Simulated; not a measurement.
# RbCl: vibrational heat capacity

RbCl, cubic, space group Pm3̄m (No. 221), with a = 3.785 Å. The phonons behind the curve were computed with LDA by density-functional perturbation theory on 4 × 4 × 4 wavevectors (a plane-wave cutoff of 420 eV and 8 × 8 × 8 k-points), at the computed lattice constants.

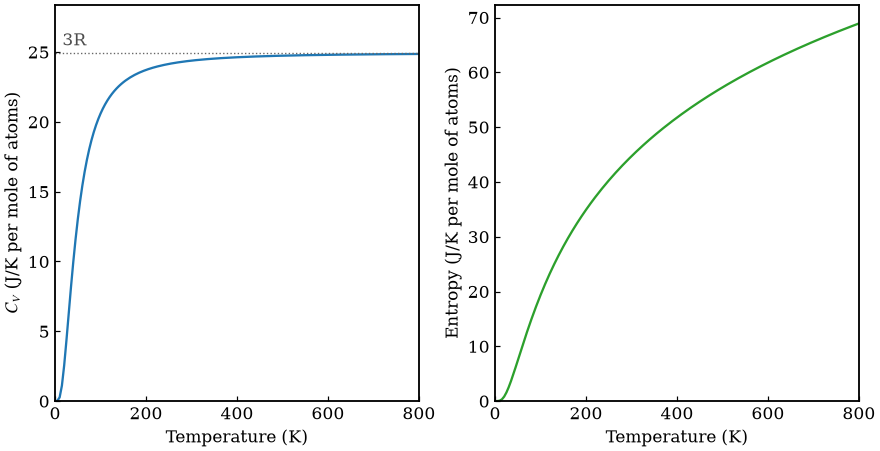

At 300 K the heat capacity is 24.4 J/K per mole of atoms, 98 % of the classical 3R = 24.9. It passes half of the classical value at 48 K. The highest phonon frequency is 183 cm⁻¹, which corresponds to 263 K: far below that temperature the stiffest modes are hardly excited. The vibrational entropy at 300 K is 44.7 J/K per mole of atoms. All of this is harmonic, at constant volume.

This is not the usual form of RbCl, which has the space group Fm3̄m.

Run time: 2 min on 2 threads of AMD EPYC 9R45 (Zen 5), shared host (DFPT phonons, LDA, RbCl, 2 atoms, k-mesh 8×8×8, cutoff 420 eV, q-mesh 4×4×4).
